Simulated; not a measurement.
## Ti₃O: single-point calculation

- system: Ti₃O (8 atoms in the cell)
- method: DFT r2SCAN, scalar-relativistic, plane waves, PAW, no spin polarisation

The structure derives from a Materials Project entry. It belongs to a series of runs on one base structure; here: the database's cell and atoms. Figures and captions count atoms from 1; the log counts them from 0 in places.

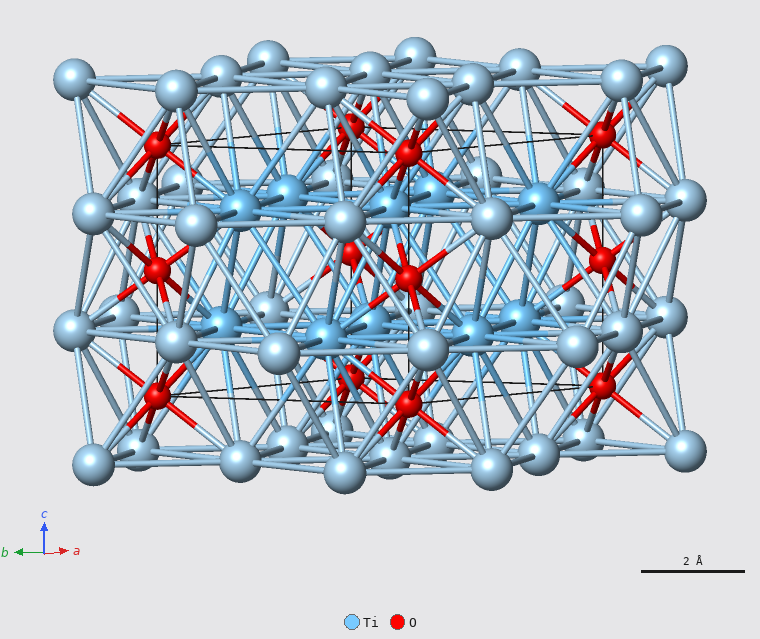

*The input geometry (ball-and-stick view of the cell of the calculation, seen at an oblique angle; neighbours outside the cell are drawn fainter). An atom can appear more than once, as a periodic image.*

Near neighbours in the periodic cell (some may lie outside the picture): Ti has 2 O at 2.09 Å and 12 Ti at 2.93 to 3.01 Å; O has 6 Ti at 2.09 Å.

Input file
```yaml
crystal:
  lattice:
    - [5.1268456201, 0.0, 0.0]
    - [-2.5634228101, 4.4399785483, 0.0]
    - [0.0, 0.0, 4.911188]
  atoms:
    - { symbol: Ti, position: [0.0, 0.670293, 0.75] }
    - { symbol: Ti, position: [0.0, 0.329707, 0.25] }
    - { symbol: Ti, position: [0.670293, 0.0, 0.75] }
    - { symbol: Ti, position: [0.670293, 0.670293, 0.25] }
    - { symbol: Ti, position: [0.329707, 0.329707, 0.75] }
    - { symbol: Ti, position: [0.329707, 0.0, 0.25] }
    - { symbol: O, position: [0.0, 0.0, 0.5] }
    - { symbol: O, position: [0.0, 0.0, 0.0] }
basis:
  ecutwfc: 500
kpoints:
  mp_grid: { grid: [12, 12, 8] }
hamiltonian:
  xc: r2scan
scf:
  occupations: { method: gaussian, width: 0.1 }
output:
  forces: true
  stress: true
  eigenvalues: true
  populations: true
```

Launched with:
```bash
dft run input.yaml --threads 2 --pin off --max-ram 5120MiB --backend cpu --events-out ev --progress --plain --runs-dir out
```

Output
```
Engine: dft, x86_64-unknown-linux-gnu
Pseudopotentials: kind: paw
Pseudopotential: Ti, paw, valence charge 12, recommended cutoff 500 eV (meta_gga), Ti.paw
Pseudopotential: O, paw, valence charge 6, recommended cutoff 500 eV (meta_gga), O.paw
Functional definition: r2SCAN
  parameter k0 = 0.174
  parameter k1 = 0.065
  parameter a1 = 4.9479
  exchange = r2scan_x(k0 = k0, k1 = k1, a1 = a1)
  correlation = r2scan_c
Crystal: 8 atoms, lattice volume = 111.794 Å³
Basis set: ecut = 500 eV, 2861 PW (Γ), exchange–correlation on 160×160×144 points (64 copies of the dense FFT grid, shifted against one another)
Bands: 51, of which v1, the nominal top of the filled ones, is band 42 counted from 1 (41 counted from 0)
Symmetry: 24 space group operations
Space group: P63/mcm (ITA 193), of the structure as read, at distance tolerance 4.8e-5 Å
k-points: 95 of 1152
Non-local potential: Ti, projectors of the file, l = 0: 3, l = 1: 2, l = 2: 3, l = 3: 1
Non-local potential: O, projectors of the file, l = 0: 2, l = 1: 2, l = 2: 1
PAW form: soft (Blöchl's): semilocal exchange-correlation on the pseudo side does not see the compensation charge
PAW frozen core: Ti, regenerated for the run's functional (the file was generated under x = pbe(κ = 0.804, μ = 0.2195149727645171), c = pbe(β = 0.06672455060314922))
PAW frozen core: O, regenerated for the run's functional (the file was generated under x = pbe(κ = 0.804, μ = 0.2195149727645171), c = pbe(β = 0.06672455060314922))
PAW one-centre angular grid: Ti, 590 points (default); XC on 160 Gauss nodes
PAW one-centre angular grid: O, 302 points (default); XC on 160 Gauss nodes
Initial density: superposition of atomic densities (neutral atoms: chi_scale 0, normalization atom), corrected by the library's trained network
Initial wavefunctions: pseudopotential atomic-orbital guess
Functional: x = r2scan, c = r2scan; τ floored in thin density (d = 2e-4 eV/Å³)
SCF iter   1: F=—  HF=-16169.393503 eV  |F-HF|=—  |Δ(HF+E_count)|=         —  Δρ=2.13e-2  dr2=5.05e-1  dr2_τ=2.81e-1  ethr=1.77e-3  ⟨swp⟩=6.2  Hψ=18959  notcnv=0
preconditioner: auto → Kerker (q_TF=auto, 2.601 Å⁻¹)  [metal: Δε(μ)=0.003 eV  Ē_g=5.067 eV  σ=0.100 eV  W_gap=0.02  n_scr=28 (ndim 8)  ℏωp=19.9 eV  f_vac=0.000  D(μ)=5.17/eV (n_scr^D=46)]
SCF iter   2: F=—  HF=-16169.585934 eV  |F-HF|=—  |Δ(HF+E_count)|=   1.92e-1  Δρ=7.53e-3  dr2=5.16e-2  dr2_τ=7.74e-3  ethr=6.01e-4  ⟨swp⟩=2.3  Hψ=8061  notcnv=0  defer=153
SCF iter   3: F=—  HF=-16169.586479 eV  |F-HF|=—  |Δ(HF+E_count)|=   5.45e-4  Δρ=3.62e-3  dr2=7.92e-3  dr2_τ=7.84e-4  ethr=6.14e-5  ⟨swp⟩=2.0  Hψ=6233  notcnv=0  defer=153
SCF iter   4: F=—  HF=-16169.589450 eV  |F-HF|=—  |Δ(HF+E_count)|=   2.97e-3  Δρ=7.62e-4  dr2=7.66e-4  dr2_τ=2.88e-5  ethr=9.43e-6  ⟨swp⟩=2.0  Hψ=6450  notcnv=0  defer=153
SCF iter   5: F=—  HF=-16169.589555 eV  |F-HF|=—  |Δ(HF+E_count)|=   1.04e-4  Δρ=4.22e-4  dr2=1.79e-4  dr2_τ=1.75e-5  ethr=9.12e-7  ⟨swp⟩=2.0  Hψ=6435  notcnv=0  defer=153
SCF iter   6: F=—  HF=-16169.589528 eV  |F-HF|=—  |Δ(HF+E_count)|=   2.67e-5  Δρ=1.20e-4  dr2=1.55e-5  dr2_τ=5.25e-7  ethr=2.14e-7  ⟨swp⟩=2.0  Hψ=5522  notcnv=0  defer=153
SCF iter   7: F=—  HF=-16169.589529 eV  |F-HF|=—  |Δ(HF+E_count)|=   1.55e-6  Δρ=2.04e-5  dr2=4.90e-7  dr2_τ=1.59e-8  ethr=1.84e-8  ⟨swp⟩=2.0  Hψ=6433  notcnv=0  defer=153
SCF iter   8: F=-16169.589529 eV  HF=-16169.589529 eV  |F-HF|=4.74e-8  |Δ(HF+E_count)|=   7.14e-8  Δρ=6.95e-6  dr2=7.46e-8  dr2_τ=2.12e-9  ethr=1.19e-10  ⟨swp⟩=11.6  Hψ=18900  notcnv=0
SCF 1 converged in 8 iterations: F = -16169.589529 eV  dr2 = 7.46e-8
  greatest PAW one-centre occupation: 1.002 electrons in one spin orbital (limit 2), on the Ti atom at site 5 (counted from 0), in its partial waves of l = 1
SCF converged after 8 iterations
Free energy (F): -16169.589529 eV
Harris-Foulkes:  -16169.589529 eV  (|F-HF|=4.74e-8)
Internal energy: -16169.564361 eV  (E = F + TS)
E sigma→0 (E₀):  -16169.576945 eV
Entropy (-TS):   -0.025169 eV (-3.146 meV/atom)
Fermi energy:    14.133458 eV
--- Per-component energies (eV) ---
  E_band       = -995.210265
  E_kinetic    = 1991.553212
  E_local      = -5608.405673  (includes V_loc(G=0)·N_el)
  E_nonlocal   = 136.670657
  E_hartree    = 2290.197808
  E_xc         = -706.597127
  E_vxc        = -1010.672367  (∫ρ·V_xc dr)
  E_paw        = -6659.534826  (= ΣΔE_a)
  E_vpaw       = -1152.588530  (= ΣTr[D̂ρ^β])
  E_aug_tail   = 0.002563  (compensation charges beyond the density's cutoff)
  E_vtau       = 67.837137  (kinetic-family band-sum trace: ∫τ·v_τ [+ j·A + Jᵃ·Aᵃ] dr)
  E_ewald      = -7611.866351
  E_core_change = -1.584625  (= ΣΔE_core)
  E_smearing   = -0.025169  (= −TS)
  E_closure    = 0.000000  (closes the sum)
  Σ components = -16169.589529   (vs F -16169.589529, Δ=0.00e0)
--- Forces (eV/Å), atoms counted from 1 ---
  atom   1  Ti    -0.11880090     0.20576920     0.00000000
  atom   2  Ti     0.11880090    -0.20576920     0.00000000
  atom   3  Ti     0.23760181     0.00000000     0.00000000
  atom   4  Ti     0.11880090     0.20576920     0.00000000
  atom   5  Ti    -0.11880090    -0.20576920     0.00000000
  atom   6  Ti    -0.23760181    -0.00000000     0.00000000
  atom   7  O      0.00000000     0.00000000    -0.00000000
  atom   8  O      0.00000000    -0.00000000     0.00000000
  max |Σ_I F_I| component: 1.11e-16 eV/Å
--- Stress (GPa, compression-positive) ---
       -1.755396       0.000000       0.000000
       -0.000000      -1.755396       0.000000
        0.000000       0.000000      -3.459318
  P = ⅓ Tr σ = -2.3234 GPa (-23.234 kbar)
--- Band table (eV; the first three rows and the last of 95) ---
  k-point 0: bands = ["-45.5615", "-45.4663", "-45.4366", "-45.4366", "-45.4305", "-45.4305", "-21.1534", "-21.0928", "-20.7851", "-20.7717", "-20.7717", "-20.7481", "-20.7481", "-20.7466", "-20.7466", "-20.7198", "-20.7014", "-20.7014", "-20.5652", "-20.5295", "-20.4443", "-20.4443", "-20.3827", "-20.3827", "-8.4960", "-7.7739", "4.8042", "6.4083", "6.4083", "6.6989", "6.6989", "8.7079", "8.9419", "12.0872", "12.3075", "12.3075", "12.4483", "12.7484", "13.1741", "13.2600", "13.2600", "13.9130", "13.9130", "14.2445", "14.9253", "14.9253", "15.3103", "15.4918", "15.4918", "15.6573", "15.6573"]
  k-point 1: bands = ["-45.5579", "-45.4700", "-45.4363", "-45.4363", "-45.4307", "-45.4307", "-21.1328", "-21.0828", "-20.8073", "-20.8073", "-20.8061", "-20.8061", "-20.7949", "-20.7140", "-20.6866", "-20.6866", "-20.6678", "-20.6678", "-20.5712", "-20.5529", "-20.4415", "-20.4415", "-20.3846", "-20.3846", "-8.4693", "-7.8027", "4.9244", "6.4114", "6.4114", "6.6787", "6.6787", "8.5532", "8.9893", "11.9440", "12.3748", "12.3748", "12.4872", "12.7625", "13.2431", "13.3087", "13.3087", "13.8537", "13.8537", "14.2457", "14.8402", "14.8402", "15.3009", "15.5243", "15.5243", "15.7559", "15.7559"]
  k-point 2: bands = ["-45.5477", "-45.4803", "-45.4357", "-45.4357", "-45.4314", "-45.4314", "-21.0757", "-21.0547", "-20.8573", "-20.8573", "-20.8534", "-20.8534", "-20.8208", "-20.6975", "-20.6344", "-20.6344", "-20.6230", "-20.6230", "-20.6184", "-20.5881", "-20.4337", "-20.4337", "-20.3902", "-20.3902", "-8.3933", "-7.8838", "5.2747", "6.4235", "6.4235", "6.6258", "6.6258", "8.0199", "9.2712", "11.5479", "12.5628", "12.5628", "12.5885", "12.7949", "13.4178", "13.4512", "13.4512", "13.6868", "13.6868", "14.2101", "14.6081", "14.6081", "15.2936", "15.6833", "15.6833", "15.8770", "15.8770"]
  k-point 94: bands = ["-45.4671", "-45.4671", "-45.4572", "-45.4572", "-45.4572", "-45.4572", "-21.0805", "-21.0805", "-20.8702", "-20.8702", "-20.8702", "-20.8702", "-20.6811", "-20.6811", "-20.6285", "-20.6285", "-20.6285", "-20.6285", "-20.5146", "-20.5146", "-20.5146", "-20.5146", "-20.4328", "-20.4328", "-8.1380", "-8.1380", "6.4288", "6.4288", "6.4288", "6.4288", "6.6619", "6.6619", "11.6663", "11.6663", "11.6663", "11.6663", "12.8769", "12.8769", "13.0504", "13.0504", "13.0504", "13.0504", "14.5735", "14.5735", "14.8022", "14.8022", "14.8022", "14.8022", "15.6624", "15.6624", "16.3647"]
--- Löwdin populations: 8 sites ---
  site symbol       q [e]
     0     Ti     11.6169
     1     Ti     11.6169
     2     Ti     11.6169
     3     Ti     11.6169
     4     Ti     11.6169
     5     Ti     11.6169
     6      O      6.6989
     7      O      6.6989
  spilling = 0.010727 (of n_electrons = 84.000000)
```

File populations.tsv
```
# site	symbol	l	j	q
# orbitals = lowdin
# n_electrons = 84.000000
# spilling = 0.010727
0	Ti	0_3S	-	1.927849
0	Ti	0_4S	-	0.810770
0	Ti	1_3P	-	5.990750
0	Ti	2_3D	-	2.887482
1	Ti	0_3S	-	1.927849
1	Ti	0_4S	-	0.810770
1	Ti	1_3P	-	5.990750
1	Ti	2_3D	-	2.887482
2	Ti	0_3S	-	1.927849
2	Ti	0_4S	-	0.810770
2	Ti	1_3P	-	5.990750
2	Ti	2_3D	-	2.887482
3	Ti	0_3S	-	1.927849
3	Ti	0_4S	-	0.810770
3	Ti	1_3P	-	5.990750
3	Ti	2_3D	-	2.887482
4	Ti	0_3S	-	1.927849
4	Ti	0_4S	-	0.810770
4	Ti	1_3P	-	5.990750
4	Ti	2_3D	-	2.887482
5	Ti	0_3S	-	1.927849
5	Ti	0_4S	-	0.810770
5	Ti	1_3P	-	5.990750
5	Ti	2_3D	-	2.887482
6	O	0_2S	-	1.737088
6	O	1_2P	-	4.961826
7	O	0_2S	-	1.737088
7	O	1_2P	-	4.961826
```

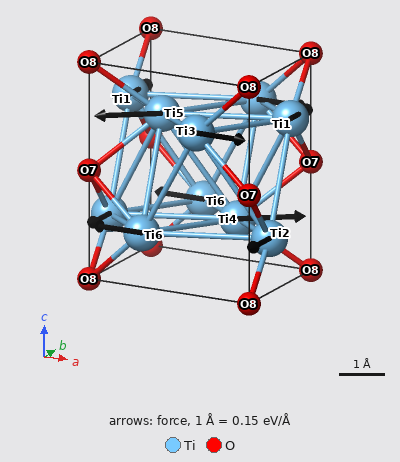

*Forces on the atoms as black arrows (ball-and-stick view of the cell of the calculation, seen slightly off an axis; atoms are numbered from 1 in the order of the input).*

The largest act on all 6 Ti atoms (0.24 eV/Å). The geometry is not a stationary point of this energy.

Summary

| quantity | value |
| --- | --- |
| outcome | converged |
| space group (tolerance 0.01 Å) | P6₃/mcm (193) |
| electrons treated | 84 |
| free energy | −16169.5895 eV |
| Fermi energy | 14.133 eV |
| gap on the k-point mesh | none (metallic) |
| pressure | −2.32 GPa |
| largest force (length of the vector) | 0.238 eV/Å |
| hardware | 2 threads of Intel Xeon (Granite Rapids), 192 GiB of memory available, shared host |
| wall time | 19 s (CPU time 37 s) |
| peak memory | 0.97 GiB |
